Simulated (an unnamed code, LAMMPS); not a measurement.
## Li+ BF4- in gamma-butyrolactone and acetonitrile and diethyl carbonate at 440 K (102 atoms): a single point

Aim: energy, forces, charges and density of states of Li+ BF4- in gamma-butyrolactone and acetonitrile and diethyl carbonate at 440 K (102 atoms) at a fixed geometry.

Program: the unnamed code. Level of theory: Kohn-Sham DFT, r2SCAN+D3(BJ), PAW (set soft_2), plane waves. Results are calculated unless marked as measured.

### Step 1. The structure

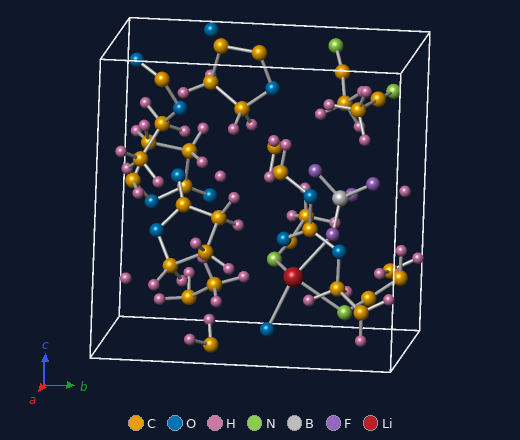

Start, viewed slightly off an axis; carbon orange, oxygen blue, hydrogen pink, nitrogen green, boron light grey, fluorine purple, lithium red. Bonds to atoms that aren't drawn are left out. Some periodic images of atoms are drawn too.

The cell holds 102 atoms: 30 C, 12 O, 50 H, 4 N, 1 B, 4 F and 1 Li. Its edges and angles: a = 10.796 Å, b = 10.796 Å, c = 10.796 Å, α = 90.0°, β = 90.0°, γ = 90.0°. 3 gamma-butyrolactone, 4 acetonitrile, 2 diethyl carbonate, 1 Li+, 1 BF4- placed at random, at 0.993 g/cm³; overlaps pushed apart, then 10 ps at 550 K with stiff harmonic cages for PF6 and BF4 with UFF radii; Joung-Cheatham ions (J. Phys. Chem. B 112, 9020 (2008)); MMFF94 bonds, angles, torsions, charges and radii (Halgren, J. Comput. Chem. 17, 490 (1996)) in harmonic and 12-6 forms; charges of ions scaled by 0.8. Snapshot after 30 ps at 440 K and fixed volume.

Before any run, some limits are plain. The network of contacts between molecules at the start is that of the classical potential that made the cell, and needn't be the one that DFT or experiment would give. The density was typed from a rule of thumb and may lie off the real one at this temperature. Sampling is at Γ alone, for a cell whose shortest periodic width is 11 Å.

### Step 2. Making the structure

A classical potential makes the cell.

This step: classical MD, stiff harmonic cages for PF6 and BF4 with UFF radii; Joung-Cheatham ions (J. Phys. Chem. B 112, 9020 (2008)); MMFF94 bonds, angles, torsions, charges and radii (Halgren, J. Comput. Chem. 17, 490 (1996)) in harmonic and 12-6 forms; charges of ions scaled by 0.8 (LAMMPS 22 Jul 2025 - Update 4).

in.lmp

```
# Li+ BF4- in gamma-butyrolactone and acetonitrile and diethyl carbonate
units real
atom_style full
boundary p p p
bond_style harmonic
angle_style harmonic
dihedral_style opls
improper_style harmonic
special_bonds lj 0 0 0.5 coul 0 0 0.75
read_data data.lmp
neigh_modify delay 0 every 1 check yes one 4000
comm_modify cutoff 12.0
timestep 0.5
thermo_style custom step time temp pe press density
thermo_modify norm yes
# push overlapping molecules apart
pair_style soft 2.6
pair_coeff * * 0.0
variable a equal ramp(1,60)
fix ad all adapt 1 pair soft a * * v_a
velocity all create 550 812181 mom yes dist gaussian
fix lim all nve/limit 0.03
fix lan all langevin 550 550 50 812182 zero yes
thermo 1000
run 3000 post no
unfix ad
pair_style lj/cut/coul/long 9.0
pair_modify mix arithmetic tail yes
pair_coeff 1 1 0.0678 3.3680   # C
pair_coeff 2 2 0.0763 3.0430   # O
pair_coeff 3 3 0.0678 3.4070   # C
pair_coeff 4 4 0.0763 2.9870   # O
pair_coeff 5 5 0.0216 2.5400   # H
pair_coeff 6 6 0.0678 3.5530   # C
# [... 22 lines left out ...]
compute msd all msd com yes
thermo 7500
fix md all nvt temp 440 440 100
run 30000 post no
print "== T440: mean square displacement over the hold $(c_msd[4]:%.2f) A^2"
unfix md
uncompute msd
write_dump all custom T440.dump id type xs ys zs modify sort id
```

On the command line:

```console
$ lmp -in in.lmp -log none -nocite
```

Output:

```text
LAMMPS (22 Jul 2025 - Update 4)
Reading data file ...
  orthogonal box = (0 0 0) to (10.7961 10.7961 10.7961)
  102 atoms
  orthogonal box = (0 0 0) to (10.7961 10.7961 10.7961)
  100 bonds
  152 angles
  140 dihedrals
  5 impropers
WARNING: Bond/angle/dihedral extent > half of periodic box length
   Step          Time           Temp          PotEng         Press         Density
         0   0              550            0.050998577    3089.5956      0.99299912
      1000   500            527.17256      1.4578196      8347.8564      0.99299912
      2000   1000           528.41664      1.1948573      24388.46       0.99299912
      3000   1500           535.92398      1.2501286      21124.079      0.99299912
WARNING: Bond/angle/dihedral extent > half of periodic box length
PPPM initialization ...
  G vector (1/distance) = 0.28997744
  grid = 6 6 6
  estimated relative force accuracy = 2.9137511e-05
WARNING: Bond/angle/dihedral extent > half of periodic box length
   Step          Time           Temp          PotEng         Press         Density
      3000   1500           535.92398     -1.0651689      11876.408      0.99299912
[... 17 lines left out ...]
WARNING: Bond/angle/dihedral extent > half of periodic box length
   Step          Time           Temp          PotEng         Press         Density
      2000   1000           448.79709     -1.6256236      6025.3866      0.99299912
[... 5 lines left out ...]
WARNING: Bond/angle/dihedral extent > half of periodic box length
WARNING: Bond/angle/dihedral extent > half of periodic box length
   Step          Time           Temp          PotEng         Press         Density
[... 4 lines left out ...]
WARNING: Bond/angle/dihedral extent > half of periodic box length
WARNING: Bond/angle/dihedral extent > half of periodic box length
   Step          Time           Temp          PotEng         Press         Density
[... 2 lines left out ...]
     30000   29000          423.2494      -2.069698      -197.68757      0.99299912
     37500   36500          432.5136      -1.965926      -6367.9797      0.99299912
     45000   44000          463.67308     -2.0664425      10957.071      0.99299912
     47000   46000          426.75115     -2.1097351     -2181.1917      0.99299912
WARNING: Bond/angle/dihedral extent > half of periodic box length
== T440: mean square displacement over the hold 17.04 A^2
```

The input also reads data.lmp (atoms, bonds and types; not printed here).

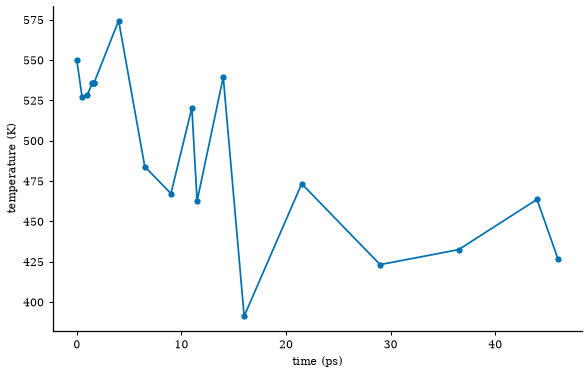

Temperature against time.

### Step 3. Plane-wave single point

The electrons are solved once, with the atoms held.

input.yaml

```yaml
crystal:
  lattice:
    - [10.7961, 0.0, 0.0]
    - [0.0, 10.7961, 0.0]
    - [0.0, 0.0, 10.7961]
  atoms:
    - { symbol: C, position: [0.19408, 0.3309, 0.14917] }
    - { symbol: C, position: [0.10132, 0.23894, 0.08915] }
    - { symbol: O, position: [0.04888, 0.27804, 0.97924] }
    - { symbol: C, position: [0.9545, 0.2033, 0.93604] }
    - { symbol: O, position: [0.90682, 0.1127, 0.99006] }
    - { symbol: O, position: [0.90592, 0.26227, 0.83595] }
    - { symbol: C, position: [0.82674, 0.19693, 0.76946] }
    - { symbol: C, position: [0.89421, 0.13534, 0.65804] }
    - { symbol: H, position: [0.28093, 0.34686, 0.10528] }
    - { symbol: H, position: [0.20784, 0.29051, 0.23933] }
    - { symbol: H, position: [0.1518, 0.42373, 0.17397] }
    - { symbol: H, position: [0.03247, 0.23057, 0.16154] }
    - { symbol: H, position: [0.14174, 0.14527, 0.08456] }
    - { symbol: H, position: [0.76651, 0.13364, 0.82843] }
    - { symbol: H, position: [0.75582, 0.26641, 0.73795] }
    - { symbol: H, position: [0.9351, 0.20052, 0.58977] }
    - { symbol: H, position: [0.8242, 0.08541, 0.61392] }
    - { symbol: H, position: [0.97409, 0.07693, 0.69156] }
    - { symbol: C, position: [0.01312, 0.4998, 0.59328] }
    - { symbol: C, position: [0.92937, 0.60566, 0.64014] }
    - { symbol: O, position: [0.95711, 0.7112, 0.56914] }
    - { symbol: C, position: [0.90439, 0.70744, 0.45092] }
    - { symbol: O, position: [0.85141, 0.61745, 0.4074] }
    - { symbol: O, position: [0.93964, 0.8109, 0.38585] }
    - { symbol: C, position: [0.91859, 0.80641, 0.25897] }
    - { symbol: C, position: [0.00248, 0.89628, 0.19494] }
    - { symbol: H, position: [0.97803, 0.41066, 0.62491] }
    - { symbol: H, position: [0.10843, 0.5041, 0.62703] }
    - { symbol: H, position: [0.03117, 0.48715, 0.49405] }
    - { symbol: H, position: [0.94934, 0.62203, 0.73675] }
    - { symbol: H, position: [0.83271, 0.58744, 0.62897] }
    - { symbol: H, position: [0.94318, 0.71517, 0.21906] }
    - { symbol: H, position: [0.81949, 0.82907, 0.23664] }
    - { symbol: H, position: [0.10286, 0.87054, 0.19891] }
    - { symbol: H, position: [0.99643, 0.98636, 0.2417] }
    - { symbol: H, position: [0.98092, 0.89575, 0.09715] }
    - { symbol: O, position: [0.58468, 0.23394, 0.56361] }
    - { symbol: C, position: [0.64315, 0.26012, 0.47581] }
    - { symbol: C, position: [0.69624, 0.38402, 0.44518] }
    - { symbol: C, position: [0.78199, 0.35215, 0.34062] }
    - { symbol: C, position: [0.7244, 0.23143, 0.28178] }
    - { symbol: O, position: [0.67524, 0.17731, 0.39055] }
    - { symbol: H, position: [0.62233, 0.44281, 0.41303] }
    - { symbol: H, position: [0.74013, 0.43638, 0.52108] }
    - { symbol: H, position: [0.78918, 0.43167, 0.29002] }
    - { symbol: H, position: [0.87042, 0.32636, 0.38154] }
    - { symbol: H, position: [0.64312, 0.2642, 0.22128] }
    - { symbol: H, position: [0.80091, 0.18533, 0.22615] }
    - { symbol: O, position: [0.62542, 0.55102, 0.06997] }
    - { symbol: C, position: [0.57754, 0.4889, 0.98586] }
    - { symbol: C, position: [0.53331, 0.35708, 0.99638] }
    - { symbol: C, position: [0.47732, 0.32141, 0.86582] }
    - { symbol: C, position: [0.51135, 0.43158, 0.78652] }
    - { symbol: O, position: [0.54867, 0.53427, 0.86542] }
    - { symbol: H, position: [0.61213, 0.29367, 0.02191] }
    - { symbol: H, position: [0.47622, 0.34377, 0.07205] }
    - { symbol: H, position: [0.5159, 0.23533, 0.83156] }
    - { symbol: H, position: [0.37561, 0.31062, 0.87409] }
    - { symbol: H, position: [0.59582, 0.41362, 0.72974] }
    - { symbol: H, position: [0.43829, 0.45922, 0.7245] }
    - { symbol: O, position: [0.14362, 0.30138, 0.43855] }
    - { symbol: C, position: [0.21464, 0.2228, 0.47682] }
    - { symbol: C, position: [0.27614, 0.24003, 0.60382] }
    - { symbol: C, position: [0.3128, 0.10728, 0.63144] }
    - { symbol: C, position: [0.32871, 0.06063, 0.50411] }
    - { symbol: O, position: [0.24112, 0.11768, 0.42346] }
    - { symbol: H, position: [0.35905, 0.29176, 0.57988] }
    - { symbol: H, position: [0.21463, 0.27745, 0.67253] }
    - { symbol: H, position: [0.38384, 0.09732, 0.69734] }
    - { symbol: H, position: [0.22773, 0.05717, 0.6558] }
    - { symbol: H, position: [0.42454, 0.08826, 0.47622] }
    - { symbol: H, position: [0.31584, 0.96476, 0.50876] }
    - { symbol: C, position: [0.45686, 0.9712, 0.23888] }
    - { symbol: C, position: [0.5235, 0.8753, 0.17449] }
    - { symbol: "N", position: [0.59953, 0.8044, 0.13458] }
    - { symbol: H, position: [0.47817, 0.97428, 0.33322] }
    - { symbol: H, position: [0.36185, 0.95686, 0.23779] }
    - { symbol: H, position: [0.48126, 0.06227, 0.19799] }
    [... 18 atom lines left out ...]
    - { symbol: B, position: [0.58603, 0.77544, 0.51374] }
    - { symbol: F, position: [0.62892, 0.88662, 0.57342] }
    - { symbol: F, position: [0.59787, 0.68994, 0.60364] }
    - { symbol: F, position: [0.63298, 0.75844, 0.39856] }
    - { symbol: F, position: [0.45666, 0.80098, 0.50905] }
    - { symbol: Li, position: [0.63227, 0.63259, 0.25024] }
kpoints:
  mp_grid: { grid: [1, 1, 1] }
hamiltonian:
  xc: r2scan
  dispersion: d3bj
scf:
  occupations: { method: fixed }
output:
  forces: true
  stress: true
  populations: true
  dos:
    method: { smearing: { sigma: 0.08 } }
    de: 0.1
    projected: { site_lists: { B: [B], C: [C], F: [F], H: [H], Li: [Li] } }
  eigenvalues: true
  write_density: true
  write_potential: true
  volumetric_format: npy
```

On the command line:

```console
$ dft run input.yaml --threads 8 --pin off --max-ram 15872MiB --backend cpu --events-out ev --progress --plain --runs-dir out
```

Output:

```text
Warning: the engine holds no damping parameters fitted to this dispersion correction and functional, so the run takes those fitted to r2scan beside the three-body term, which d3bj leaves out (hamiltonian.dispersion, under Limitations)
Engine: dft, aarch64-unknown-linux-gnu
Pseudopotentials: kind: paw
Pseudopotential: C, paw, valence charge 4, recommended cutoff 500 eV (meta_gga), C.paw
Pseudopotential: O, paw, valence charge 6, recommended cutoff 500 eV (meta_gga), O.paw
Pseudopotential: H, paw, valence charge 1, recommended cutoff 500 eV (meta_gga), H.paw
Pseudopotential: N, paw, valence charge 5, recommended cutoff 500 eV (meta_gga), N.paw
Pseudopotential: B, paw, valence charge 3, recommended cutoff 500 eV (meta_gga), B.paw
Pseudopotential: F, paw, valence charge 7, recommended cutoff 500 eV (meta_gga), F.paw
Pseudopotential: Li, paw, valence charge 3, recommended cutoff 500 eV (meta_gga), Li.paw
[... 6 lines on functional and potentials left out ...]
Crystal: 102 atoms, lattice volume = 1258.348 Å³
Basis set: ecut = 500 eV, 31919 PW (Γ), exchange–correlation on 320×320×320 points (64 copies of the dense FFT grid, shifted against one another)
Bands: 250, of which v1, the nominal top of the filled ones, is band 148 counted from 1 (147 counted from 0)
Symmetry: 1 space group operations
Space group: P1 (ITA 1), of the structure as read, at distance tolerance 1.1e-4 Å
k-points: 1
[... 20 lines on functional and potentials left out ...]
Initial density: superposition of atomic densities (neutral atoms: chi_scale 0, normalization atom), corrected by the library's trained network
Initial wavefunctions: pseudopotential atomic-orbital guess
Functional: x = r2scan, c = r2scan; τ floored in thin density (d = 2e-4 eV/Å³)
SCF iter   1: F=—  HF=-20313.559883 eV  |F-HF|=—  |Δ(HF+E_count)|=         —  Δρ=8.30e-3  dr2=9.24e-1  dr2_τ=8.79e0  ethr=1.77e-3  ⟨swp⟩=5.0  Hψ=885  notcnv=0  defer=100
preconditioner: auto → Resta (q_TF=auto, 2.144 Å⁻¹)  ε∞=2.2  [insulator: Δε(μ)=5.380 eV  Ē_g=15.309 eV  n_scr=202 (ndim 8)  ℏωp=17.1 eV  f_vac=0.301  ε∞_Penn≈2.2]
SCF iter   2: F=—  HF=-20312.641672 eV  |F-HF|=—  |Δ(HF+E_count)|=   9.18e-1  Δρ=4.41e-3  dr2=1.71e-1  dr2_τ=3.41e-2  ethr=3.12e-4  ⟨swp⟩=3.0  Hψ=439  notcnv=0  defer=99
SCF iter   3: F=—  HF=-20312.626054 eV  |F-HF|=—  |Δ(HF+E_count)|=   1.56e-2  Δρ=2.02e-3  dr2=5.41e-2  dr2_τ=4.61e-3  ethr=5.79e-5  ⟨swp⟩=3.0  Hψ=298  notcnv=0  defer=100
SCF iter   4: F=—  HF=-20312.626273 eV  |F-HF|=—  |Δ(HF+E_count)|=   2.19e-4  Δρ=8.56e-4  dr2=1.26e-2  dr2_τ=1.70e-3  ethr=1.83e-5  ⟨swp⟩=3.0  Hψ=420  notcnv=0  defer=100
SCF iter   5: F=—  HF=-20312.627135 eV  |F-HF|=—  |Δ(HF+E_count)|=   8.62e-4  Δρ=3.48e-4  dr2=2.03e-3  dr2_τ=2.25e-4  ethr=4.25e-6  ⟨swp⟩=3.0  Hψ=287  notcnv=0  defer=100
SCF iter   6: F=—  HF=-20312.628155 eV  |F-HF|=—  |Δ(HF+E_count)|=   1.02e-3  Δρ=1.60e-4  dr2=3.67e-4  dr2_τ=4.26e-5  ethr=6.85e-7  ⟨swp⟩=2.0  Hψ=293  notcnv=0  defer=100
SCF iter   7: F=—  HF=-20312.628483 eV  |F-HF|=—  |Δ(HF+E_count)|=   3.28e-4  Δρ=7.14e-5  dr2=6.20e-5  dr2_τ=8.77e-6  ethr=1.24e-7  ⟨swp⟩=2.0  Hψ=301  notcnv=0  defer=100
SCF iter   8: F=—  HF=-20312.628611 eV  |F-HF|=—  |Δ(HF+E_count)|=   1.28e-4  Δρ=2.21e-5  dr2=6.77e-6  dr2_τ=7.76e-7  ethr=2.09e-8  ⟨swp⟩=2.0  Hψ=394  notcnv=0  defer=100
SCF iter   9: F=—  HF=-20312.628625 eV  |F-HF|=—  |Δ(HF+E_count)|=   1.38e-5  Δρ=1.27e-5  dr2=2.35e-6  dr2_τ=2.85e-7  ethr=2.29e-9  ⟨swp⟩=2.0  Hψ=294  notcnv=0  defer=100
SCF iter  10: F=—  HF=-20312.628628 eV  |F-HF|=—  |Δ(HF+E_count)|=   2.30e-6  Δρ=4.68e-6  dr2=3.57e-7  dr2_τ=4.26e-8  ethr=7.95e-10  ⟨swp⟩=2.0  Hψ=296  notcnv=0  defer=100
SCF iter  11: F=-20312.628628 eV  HF=-20312.628628 eV  |F-HF|=1.07e-7  |Δ(HF+E_count)|=   5.26e-7  Δρ=2.25e-6  dr2=7.90e-8  dr2_τ=9.67e-9  ethr=3.38e-11  ⟨swp⟩=24.0  Hψ=2656  notcnv=0
SCF 1 converged in 11 iterations: F = -20312.628628 eV  dr2 = 7.90e-8
  greatest PAW one-centre occupation: 0.999 electrons in one spin orbital (limit 2), on the Li atom at site 101 (counted from 0), in its partial waves of l = 0
WARN: The input density's exchange-correlation potential varies sharply where the density is thin. Do not read a vacuum level from v_tot or v_xc, or from such a field of the output density. On a cell that repeats whose density bears no net charge and no dipole along the vacuum's axis use v_es (v_loc + v_h of the components); [...]
SCF converged after 11 iterations
Free energy (F): -20312.628628 eV
Harris-Foulkes:  -20312.628628 eV  (|F-HF|=1.07e-7)
Internal energy: -20312.628628 eV  (E = F + TS)
E sigma→0 (E₀):  -20312.628628 eV
Fermi energy:    -2.097267 eV
--- Per-component energies (eV) ---
  E_band       = -2916.610763
  E_kinetic    = 6932.981588
  E_local      = -26413.994402  (includes V_loc(G=0)·N_el)
  E_nonlocal   = 1918.313301
  E_hartree    = 10060.496565
  E_xc         = -3320.739250
  E_vxc        = -4711.711048  (∫ρ·V_xc dr)
  E_paw        = -6407.632231  (= ΣΔE_a)
  E_vpaw       = -1063.086524  (= ΣTr[D̂ρ^β])
  E_aug_tail   = -0.007962  (compensation charges beyond the density's cutoff)
  E_vtau       = 299.912481  (kinetic-family band-sum trace: ∫τ·v_τ [+ j·A + Jᵃ·Aᵃ] dr)
  E_ewald      = -3078.450223
  E_disp       = -2.207244  (pairwise vdW)
  E_core_change = -1.388770  (= ΣΔE_core)
  E_smearing   = -0.000000  (= −TS)
  E_closure    = 0.000000  (closes the sum)
  Σ components = -20312.628628   (vs F -20312.628628, Δ=0.00e0)
--- Forces (eV/Å), atoms counted from 1 ---
  atom   1  C     -1.71282782     0.61376841     0.21471573
  atom   2  C      1.37836667    -0.05458861     2.54434111
  atom   3  O     -1.39456459    -0.92353399    -1.95290265
  atom   4  C     -1.23622910     0.08939678     1.95121499
  atom   5  O      1.93244124     2.36088867    -1.66622090
  atom   6  O      3.56490763     1.21199765     3.47486078
  atom   7  C     -3.73567168    -1.33265844    -2.72680319
  atom   8  C      0.98769813     0.71952141     1.32582001
  atom   9  H      0.57038238    -0.02317355    -0.66010957
  atom  10  H      0.42527599    -0.19297196     0.30266605
  atom  11  H      0.25768736    -1.05447382    -0.73659236
  atom  12  H     -0.68876473    -0.12402663     0.00734222
  atom  13  H      0.06200668     0.32414583    -0.45301227
  atom  14  H      1.17475032     0.20987160    -0.82626872
[...]
atom 101  F     -0.84691989    -0.47038457    -1.21598197
  atom 102  Li    -0.28336939     0.29890060    -0.35759904
  max |Σ_I F_I| component: 1.77e-4 eV/Å
--- Stress (GPa, compression-positive) ---
       -1.611271       0.430678       0.404817
        0.430679       0.285836      -0.777881
        0.404817      -0.777881      -0.871359
  P = ⅓ Tr σ = -0.7323 GPa (-7.323 kbar)
--- Band table (eV) ---
  k-point 0: bands = ["-47.6432", "-27.1581", "-26.0428", "-25.9700", [... 234 levels ...], "9.9825", "10.0485", "10.1003", "10.1497", "10.1997", "10.2808", "10.3473", "10.3846", "10.4374", "10.4952", "10.5643", "10.6148"]
--- Löwdin populations: 102 sites ---
  site symbol       q [e]
     0      C      4.4502
     1      C      4.0322
     2      O      6.2765
[...]
101     Li      2.2168
  spilling = 0.013368 (of n_electrons = 296.000000)
```

Run time: 26 s. Hardware: 8 threads of Arm Neoverse V1, shared host; peak memory 3 GiB.

The program notes that the exchange-correlation potential is rough where the density is thin. Further notices: dispersion damping borrowed.

The run gave:

```yaml
free_energy: -20312.6286 eV
free_energy_per_atom: -199.1434 eV/atom
scf_cycles: 11
pressure: -0.7323 GPa
r_m_s_force_component: 1.304 eV/Å
longest_force: 6.341 eV/Å
fermi_energy: -2.097 eV
spacing_of_highest_filled_and_lowest_empty_level: 4.779 eV
spilling_of_the_projection: 0.01337
```

Neighbours are counted within 1.34 Å (H-C), 1.85 Å (C-C), 1.73 Å (C-O), 1.62 Å (C-N), 2.52 Å (O-Li), 1.72 Å (F-B), 2.46 Å (F-Li), 2.65 Å (N-Li).

Length of the force by element and coordination:

```
element  coordination  atoms  mean length of the force (eV/Å)  spread  least   most
      B           all      1                             4.79       0   4.79   4.79
      C           all     30                             2.53    1.33  0.214   6.34
      C             2      4                             4.46    1.39   2.86   6.34
      C             3      5                              2.3    1.01   1.39   4.17
      C             4     21                             2.22    1.04  0.214   4.81
      F           all      4                             1.78   0.516   1.40   2.67
      F             1      3                             1.91   0.537   1.51   2.67
      F             2      1                             1.40       0   1.40   1.40
      H           all     50                             1.02   0.574  0.129   2.92
     Li           all      1                            0.545       0  0.545  0.545
      N           all      4                             3.99    1.24   1.88   5.06
      N             1      2                             4.51  0.0949   4.41   4.60
      N             2      2                             3.47    1.59   1.88   5.06
      O           all     12                             2.66    1.15  0.455   5.12
      O             1      4                             2.31    1.00   1.18   3.48
      O             2      8                             2.83    1.19  0.455   5.12
```

(Continued in part 2 of 2.)

[Logs are printed without paths, hosts, clocks, repeated set-up lines and the standing remarks that a program may print on its own settings, such as how far it seeks lower states.]

[Hosts, paths, dates, database ids (printed as entryN), source tags and the programs' standing remarks are cut or masked in the printed files.]

[The MMFF94 radii named for the starting cell were scaled by 0.96; in molecules described by MMFF94, hydrogen bound to N, O or S took a small fixed 12-6 site in their place.]
